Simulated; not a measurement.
**Ti: 5 runs along one coordinate**

System: Ti (6 atoms in the cell).
Method: DFT PBE, scalar-relativistic, plane waves, PAW, PAW set soft_1, no spin polarisation.

The 5 runs differ only in the geometry, by a shift of atoms along one path in a fixed cell. The shift s is measured from run 3: Ti5 moves along the Cartesian direction (0.00, 0.00, −1.00), and Ti3, Ti4 and Ti6 with it in fixed proportion. The structure derives from a Materials Project entry.

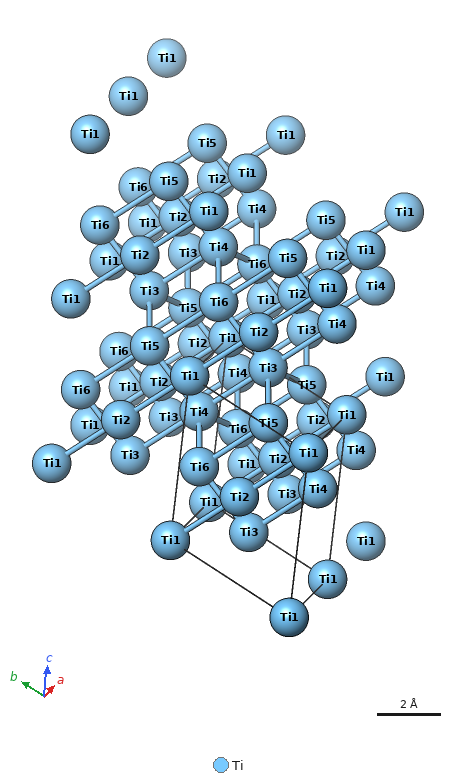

Figure 1. The structure of run 3 (ball-and-stick view of the cell of the calculation, repeated 2 × 2 × 2, seen at an oblique angle; atoms are numbered from 1 in the order of the input).

### Input of run 3
```yaml
crystal:
  lattice:
    - [-4.5790987815, 0.0, 0.0]
    - [-2.2895493907, 3.9656158712, 2.8317615652]
    - [-2.2895493907, 3.9656158712, -2.8317615652]
  atoms:
    - { symbol: Ti, position: [0.0, 0.0, 0.0] }
    - { symbol: Ti, position: [0.0, 0.5, 0.5] }
    - { symbol: Ti, position: [0.6666666667, 0.5708322808, 0.0958343858] }
    - { symbol: Ti, position: [0.6666666667, 0.0708322808, 0.5958343858] }
    - { symbol: Ti, position: [0.3333333333, 0.4291677192, 0.9041656142] }
    - { symbol: Ti, position: [0.3333333333, 0.9291677192, 0.4041656142] }
basis:
  ecutwfc: 520.0
kpoints:
  mp_grid: { grid: [10, 10, 10] }
hamiltonian:
  xc: pbe
  pseudopotentials: { kind: paw, paw: { folder: soft_1 } }
scf:
  occupations: { method: gaussian, width: 0.15 }
output:
  forces: true
  stress: true
  eigenvalues: true
```

Command:
```bash
dft run input.yaml --threads 4 --pin off --max-ram 8192MiB --backend cpu --events-out ev --progress --plain --runs-dir out
```

Run 4 differs from it as follows:
```diff
-    - { symbol: Ti, position: [0.6666666667, 0.5708322808, 0.0958343858] }
-    - { symbol: Ti, position: [0.6666666667, 0.0708322808, 0.5958343858] }
-    - { symbol: Ti, position: [0.3333333333, 0.4291677192, 0.9041656142] }
-    - { symbol: Ti, position: [0.3333333333, 0.9291677192, 0.4041656142] }
+    - { symbol: Ti, position: [0.6666666667, 0.5749992983, 0.0916673683] }
+    - { symbol: Ti, position: [0.6666666667, 0.0749992983, 0.5916673683] }
+    - { symbol: Ti, position: [0.3333333333, 0.4250007017, 0.9083326317] }
+    - { symbol: Ti, position: [0.3333333333, 0.9250007017, 0.4083326317] }
```

### Results, with one run withheld

```csv
run,shift s of Ti5 (Å),"free energy per atom, from the lowest run given (meV)",pressure (GPa),force along the path (eV/Å)
1,−0.0472,14.76,0.13,1.593
2,−0.0236,9.15,0.08,1.259
3,0.0000,4.84,0.04,0.932
4,0.0236,?,?,?
5,0.0472,0.00,0.00,0.305
```

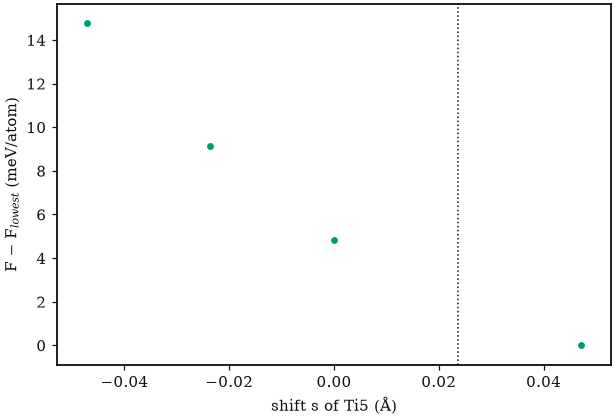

Figure 2. Free energy per atom of the runs given; the dotted line marks run 4.

Fit the runs given and predict run 4.

A quadratic polynomial in the coordinate, fitted to the 4 runs given, misses them by at most 0.01 meV per atom. With x = s + 0.0059, it reads F = 5.7955 − 169.79 x + 1142.6 x² (meV per atom). At run 4 it gives 1.78 meV per atom, and the run itself gives 1.80. The slope of the fit gives a force −dF/ds of 0.614 eV/Å along the path (summed over the atoms that move), and the printed forces give 0.614 eV/Å. The fit has no minimum inside this range.

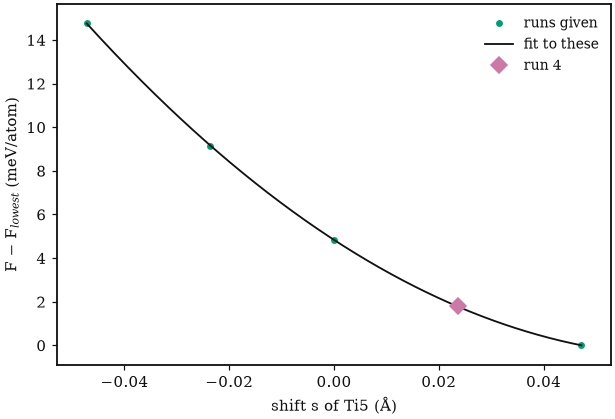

Figure 3. The fit and the withheld run.

### Output, shortened to warnings, some set-up lines, iterations and results (run 4)
```
Basis set: ecut = 520 eV, 2749 PW (Γ), exchange–correlation on 72×90×90 points (8 copies of the dense FFT grid, shifted against one another)
Symmetry: 8 space group operations
k-points: 282 of 1000
Initial density: superposition of atomic densities (chi_scale 0.1, normalization cell)
[...]
SCF iter   1: F=—  HF=-14999.368875 eV  |F-HF|=—  |Δ(HF+E_count)|=         —  Δρ=6.12e-2  dr2=4.41e0  ethr=3.10e-3  ⟨swp⟩=5.9  Hψ=42355  notcnv=0
SCF iter   2: F=—  HF=-14998.313038 eV  |F-HF|=—  |Δ(HF+E_count)|=    1.06e0  Δρ=2.68e-2  dr2=8.70e-1  ethr=3.10e-3  ⟨swp⟩=3.4  Hψ=23524  notcnv=0  defer=277
SCF iter   3: F=—  HF=-14998.071704 eV  |F-HF|=—  |Δ(HF+E_count)|=   2.41e-1  Δρ=6.66e-3  dr2=4.89e-2  ethr=1.21e-3  ⟨swp⟩=2.1  Hψ=17209  notcnv=0  defer=277
SCF iter   4: F=—  HF=-14998.071432 eV  |F-HF|=—  |Δ(HF+E_count)|=   2.72e-4  Δρ=2.44e-3  dr2=9.64e-3  ethr=6.79e-5  ⟨swp⟩=2.0  Hψ=16926  notcnv=0  defer=277
SCF iter   5: F=—  HF=-14998.070920 eV  |F-HF|=—  |Δ(HF+E_count)|=   5.12e-4  Δρ=7.66e-4  dr2=8.70e-4  ethr=1.34e-5  ⟨swp⟩=1.3  Hψ=12269  notcnv=0  defer=276
SCF iter   6: F=—  HF=-14998.070916 eV  |F-HF|=—  |Δ(HF+E_count)|=   4.57e-6  Δρ=2.29e-4  dr2=1.03e-4  ethr=1.21e-6  ⟨swp⟩=2.0  Hψ=14978  notcnv=0  defer=277
SCF iter   7: F=—  HF=-14998.070892 eV  |F-HF|=—  |Δ(HF+E_count)|=   2.35e-5  Δρ=3.24e-5  dr2=1.48e-6  ethr=1.44e-7  ⟨swp⟩=1.9  Hψ=13498  notcnv=0  defer=277
SCF iter   8: F=—  HF=-14998.070923 eV  |F-HF|=—  |Δ(HF+E_count)|=   3.03e-5  Δρ=6.81e-6  dr2=7.66e-8  ethr=1.39e-10  ⟨swp⟩=7.8  Hψ=49239  notcnv=0
SCF iter   9: F=-14998.070923 eV  HF=-14998.070923 eV  |F-HF|=6.73e-10  |Δ(HF+E_count)|=   5.87e-9  Δρ=1.15e-6  dr2=1.57e-9  ethr=1.06e-10  ⟨swp⟩=2.0  Hψ=36208  notcnv=0
SCF 1 converged in 9 iterations: F = -14998.070923 eV  dr2 = 1.57e-9
SCF converged after 9 iterations
Free energy (F): -14998.070923 eV
Harris-Foulkes:  -14998.070923 eV  (|F-HF|=6.73e-10)
Internal energy: -14998.007153 eV  (E = F + TS)
E sigma→0 (E₀):  -14998.039038 eV
Entropy (-TS):   -0.063770 eV (-10.628 meV/atom)
Fermi energy:    13.370132 eV
--- Per-component energies (eV) ---
  E_band       = -938.490163
  E_kinetic    = 1688.115266
  E_local      = -5212.815785  (includes V_loc(G=0)·N_el)
  E_nonlocal   = 363.732718
  E_hartree    = 2070.076809
  E_xc         = -697.384474
  E_vxc        = -873.324984  (∫ρ·V_xc dr)
  E_paw        = -6253.596500  (= ΣΔE_a)
  E_vpaw       = -1044.349692  (= ΣTr[D̂ρ^β])
  E_aug_tail   = -0.000166  (compensation charges beyond the density's cutoff)
  E_ewald      = -6956.135020
  E_smearing   = -0.063770  (= −TS)
  E_closure    = -0.000000  (closes the sum)
  Σ components = -14998.070923   (vs F -14998.070923, Δ=0.00e0)
--- Forces (eV/Å), atoms counted from 1 ---
  atom   1  Ti     0.00000000     0.00000000    -0.00000000
  atom   2  Ti     0.00000000    -0.00000000    -0.00000000
  atom   3  Ti     0.00000000     0.00051507     0.15351513
  atom   4  Ti     0.00000000     0.00051507     0.15351513
  atom   5  Ti    -0.00000000    -0.00051507    -0.15351513
  atom   6  Ti    -0.00000000    -0.00051507    -0.15351513
  max |Σ_I F_I| component: 4.34e-19 eV/Å
--- Stress (GPa, compression-positive) ---
       -0.039136       0.000000      -0.000000
        0.000000      -0.034183      -0.000014
       -0.000000      -0.000014       0.117944
  P = ⅓ Tr σ = 0.0149 GPa (0.149 kbar)
```

Timing: 5 timed runs behind this (PBE single point; inputs of 6 atoms) took 18 to 26 s of wall time each (median 20 s), on 4 threads of Intel Xeon Platinum 8488C (Sapphire Rapids). The hosts were shared, so the times are rough. The program was a development build.
